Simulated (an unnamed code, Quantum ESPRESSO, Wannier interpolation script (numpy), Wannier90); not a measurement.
# Pd: spin Hall conductivity from Wannier functions, part 2 of 2

How well does Pd turn a charge current into a spin current?

unnamed code; PBEsol, plane waves, spinors with spin–orbit coupling; Wannier interpolation.

So far. Step 2 (The state with spin–orbit coupling): The moments are lost. Step 3 (The Wannier set): The run wrote the overlaps, projections and energies for the next step.

## 4. Interpolation on dense meshes

Level of this step: Wannier interpolation of PBEsol plane-wave DFT on spinors with spin-orbit coupling, norm-conserving fully relativistic potentials; rigid bands, intrinsic parts; majority spin along the axis (Wannier interpolation script (numpy)).

The spin Berry curvature peaks sharply where spin–orbit coupling splits states near the Fermi energy, so the sum is repeated on finer meshes, and a temperature smooths the occupation step.

A script picks the subspace from the projections, lowers the spread by a short descent, and takes spin and orbital operators from the orthonormalised projections. Pairs of states closer than 0.02 eV are damped in the spin and orbital sums (the key broadening serves the optics alone). Meshes are rounded to multiples of the Wannier mesh, and the results are averaged over the point group, which imposes its zeros and equalities. The tops of the windows are set anew from the energies on the Wannier mesh. Vectors are given as (σ_yz, σ_zx, σ_xy). The axis is that of the majority spin, which the programs print as a positive magnetization (up less down electrons); the magnetic moment of electrons points against their spin, so papers that count along it give the other sign.

Input file berry.in:

```
seed = w
model = projections
fermi_energy = 19.64574
temperature = 300
threads = 2
electrons = 10
meshes = 42 42 42  96 96 96  138 138 138
reduce_mesh = true
outer_window = 12.26 59.73
frozen_window = 12.26 22.65
subspace_iterations = 15
spread_steps = 150
start = atomic
broadening = 0.1
bands_file = bands.tsv
path = 0 0 0  0.5 0 0.5  0.625 0.25 0.625  0.375 0.375 0.75  0 0 0  0.5 0.5 0.5
check_window = 1.5
```

Started as:

```
$ python berry.py berry.in
```

Output:

```text
Wannier interpolation of Berry-phase quantities

 bands 46, functions 18, k-points 216 (6 6 6), neighbours 8
 states in the outer window: 30 to 34; frozen: 10 to 12
 subspace: Omega_I = 13.8013 A^2 after 15 iterations; least singular value of the projections 3.48e-02; spread descent 16 steps; share on the trial orbitals 0.9901
 total spread 22.4939 A^2
   n      centre (A)                     spread (A^2)
   1    0.0000    0.0000    0.0000     1.6731
   2    0.0000    0.0000    0.0000     1.6731
   3    0.0000    0.0000    0.0000     2.0808
   4    0.0000    0.0000    0.0000     2.0808
   5    0.0000    0.0000    0.0000     2.0808
   6    0.0000    0.0000    0.0000     2.0808
[...]
sums are averaged over 96 operations of the point group (48 with time reversal)
 Fermi level of the model for 10 electrons at 300 K: 19.6614 eV (+16 meV from the typed one)

 bands on the path within 1.5 eV of the Fermi level: miss against the run's own, r.m.s. 18.1 meV, largest 239 meV (668 levels)
 model ready after 8 s

 anomalous Hall conductivity at the Fermi level (S/cm)
   mesh            T = 0: yz          zx          xy    |  T: yz          zx          xy       seconds   points summed
   42   42   42          0.0         0.0         0.0  |         0.0         0.0         0.0      20.5     74088
   96   96   96          0.0         0.0         0.0  |         0.0         0.0         0.0       8.9     31320
  138  138  138          0.0         0.0         0.0  |         0.0         0.0         0.0      22.1     78624
 mesh 42 42 42: spin Hall z:xy x:yz y:zx    1190.5    1190.5    1190.5; orbital   -1500.6   -1500.6   -1500.6; Nernst   0.000   0.000   0.000
 mesh 96 96 96: spin Hall z:xy x:yz y:zx    1184.4    1184.4    1184.4; orbital   -1523.0   -1523.0   -1523.0; Nernst   0.000   0.000   0.000
 mesh 138 138 138: spin Hall z:xy x:yz y:zx    1183.3    1183.3    1183.3; orbital   -1529.5   -1529.5   -1529.5; Nernst   0.000   0.000   0.000
 largest part removed by the averaging on the shifted mesh 42 42 42 (noise of model and mesh): ahc 0, shc 9, ohc 36

 at the Fermi level, T = 300 K: states below 10.000, density of states 2.540 /eV a cell
[...]
plasma energies xx yy zz (eV):    7.099    7.099    7.099
[...]
spin Hall conductivity ((hbar/e) S/cm); rows current, columns field
   x         0.0        0.0        0.0
             0.0        0.0     1183.3
             0.0    -1183.3        0.0
   y         0.0        0.0    -1183.3
             0.0        0.0        0.0
          1183.3        0.0        0.0
   z         0.0     1183.3        0.0
         -1183.3        0.0        0.0
             0.0        0.0        0.0
 orbital (atom-centred) Hall conductivity ((hbar/e) S/cm); rows current, columns field
   x         0.0        0.0        0.0
             0.0        0.0    -1529.5
             0.0     1529.5        0.0
   y         0.0        0.0     1529.5
             0.0        0.0        0.0
         -1529.5        0.0        0.0
   z         0.0    -1529.5        0.0
          1529.5        0.0        0.0
             0.0        0.0        0.0
[...]
done after 60 s
```

Run time: 60 s. Hardware: 2 threads of Arm Neoverse V2, shared host; peak memory 0.33 GiB.

The model follows the run's bands within 1.5 eV of the Fermi energy to 18 meV r.m.s. and 239 meV at worst, inside the 50 and 400 meV that were set as limits.

Wannier model against the run's bands. The electronic bands at the labelled points (eV, zero at the Fermi level of the self-consistent run; # counts the bands kept):

```csv
point,#5,#6,#7,#8,#9,#10,#11,#12
Γ,-2.99,-2.99,-2.68,-2.68,-1.19,-1.19,-1.19,-1.19
X,-0.08,-0.08,0.18,0.18,0.47,0.47,3.56,3.56
U,-1.99,-1.99,-0.94,-0.94,-0.13,-0.13,7.51,7.51
K,-1.99,-1.99,-0.94,-0.94,-0.13,-0.13,7.51,7.51
Γ,-2.99,-2.99,-2.68,-2.68,-1.19,-1.19,-1.19,-1.19
L,-2.74,-2.74,-0.10,-0.10,0.09,0.09,0.92,0.92
```

The same for DFT:

```csv
point,#5,#6,#7,#8,#9,#10,#11,#12
Γ,-2.99,-2.99,-2.68,-2.68,-1.19,-1.19,-1.19,-1.19
X,-0.08,-0.08,0.18,0.18,0.47,0.47,3.25,3.25
U,-2.01,-2.01,-0.95,-0.95,-0.14,-0.14,7.04,7.04
K,-2.01,-2.01,-0.95,-0.95,-0.14,-0.14,7.04,7.04
Γ,-2.99,-2.99,-2.68,-2.68,-1.19,-1.19,-1.19,-1.19
L,-2.74,-2.74,-0.10,-0.10,0.09,0.09,0.92,0.92
```

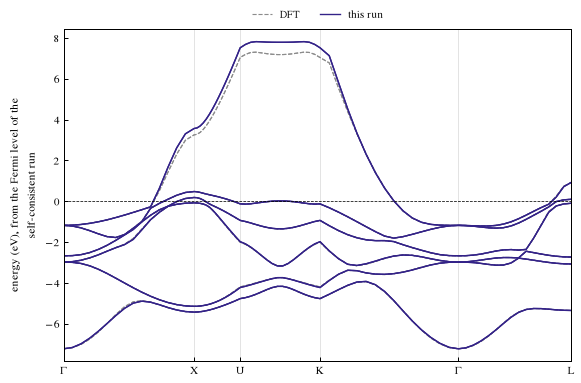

Electronic bands along the path; dashed: DFT.

On the meshes from coarse to fine the spin Hall component z:xy at 300 K reads 1190, 1184 and 1183 (hbar/e) S/cm. The last step changes it by under 1 %, so at the Fermi energy the sum has settled for this model.

T = 300 K, mesh [138, 138, 138]. Table of spin Hall conductivity, z:xy = x:yz = y:zx by shift of the Fermi energy, zero at the neutral filling:

```csv
shift of the Fermi energy (eV),"spin Hall conductivity, z:xy = x:yz = y:zx ((hbar/e) S/cm)"
-1.50,-126
-1.25,-209
-1.00,185
-0.75,571
-0.50,1274
-0.25,1744
0.00,1183
0.25,596
0.50,315
0.75,244
1.00,199
1.25,165
1.50,139
```

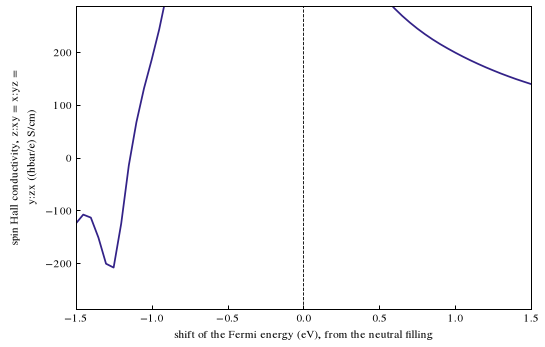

Spin Hall conductivity, z:xy = x:yz = y:zx against shift of the Fermi energy.

Lorentzian half width 0.1 eV; sound only where both levels lie in the frozen window. Table of interband conductivity, Re xx = Re yy = Re zz by photon energy:

```csv
photon energy (eV),"interband conductivity, Re xx = Re yy = Re zz (S/cm)"
0.000,1546
0.500,6217
1.000,6766
1.500,5765
2.000,4837
2.500,4312
3.000,3626
3.500,3288
4.000,3129
4.500,2862
5.000,3267
5.500,2782
6.000,2383
```

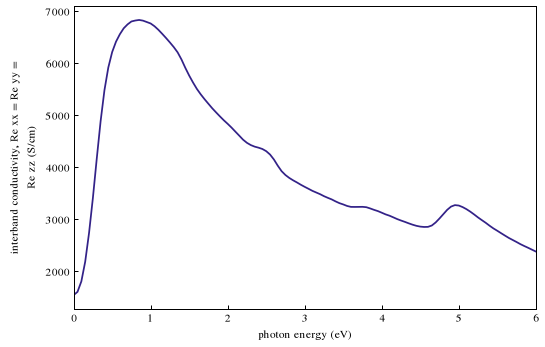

Interband conductivity, Re xx = Re yy = Re zz against photon energy.

## 5. A check by hand

The volume an atom is 14.75 Å³, and its cube root, d = 2.45 Å, serves as a length scale. One conductance quantum over that length gives (e²/h)/d = 3.874×10⁻⁵ S / 2.45×10⁻⁸ cm = 1581 S/cm. The computed 1183 (ħ/e) × S/cm is 0.75 of that. For a sample with a resistivity of 50 μΩ cm (σ = 2×10⁴ S/cm, a value assumed for the example) the spin Hall angle, θ = (2e/ħ) σ_s/σ, would be 2 × 1183/20000 = 12 %; authors who leave out the factor 2 quote half of that.

## 6. Outcome

| Property | Result |
| --- | --- |
| state | non-magnetic |
| spin Hall conductivity z:xy (spin:current,field) at 300 K | 1183 (hbar/e) S/cm |
| Wannier functions | 18, miss along the path 18 meV r.m.s. near the Fermi energy |

The spin Hall conductivity z:xy is 1183 (hbar/e) S/cm, a sizeable value. Within ±1.0 eV this spin Hall component is largest in size, about 1751, with the Fermi energy shifted by -0.30 eV; away from zero shift the mesh wasn't checked. Along the transition series the intrinsic spin Hall conductivity tends to be negative up to about seven s and d electrons an atom and positive beyond, following the sign of L·S. This crystal has 10, and its sign follows the trend. Only the intrinsic part is computed; wherever there are carriers, scattering adds side-jump and skew parts of either sign. The typed moments were lost or fell under 0.15 μB, so the values are those of a state taken as non-magnetic.

[Logs and program files are shortened in this print: banners, set-up blocks, solver, clock and traceback lines can be left out without a mark of their own.]

[Logs are printed without paths, hosts, clocks, repeated set-up lines and the standing remarks that a program may print on its own settings, such as how far it seeks lower states.]

[Hosts, paths, dates, database ids (printed as entryN), source tags and the programs' standing remarks are cut or masked in the printed files.]

[Where a cell is said to come from a database of computed structures, the database is the Materials Project.]

[Lattice constants of own cells that a recipe calls measured were typed without a cited source.]

[This study's Quantum ESPRESSO runs used version 7.5.]
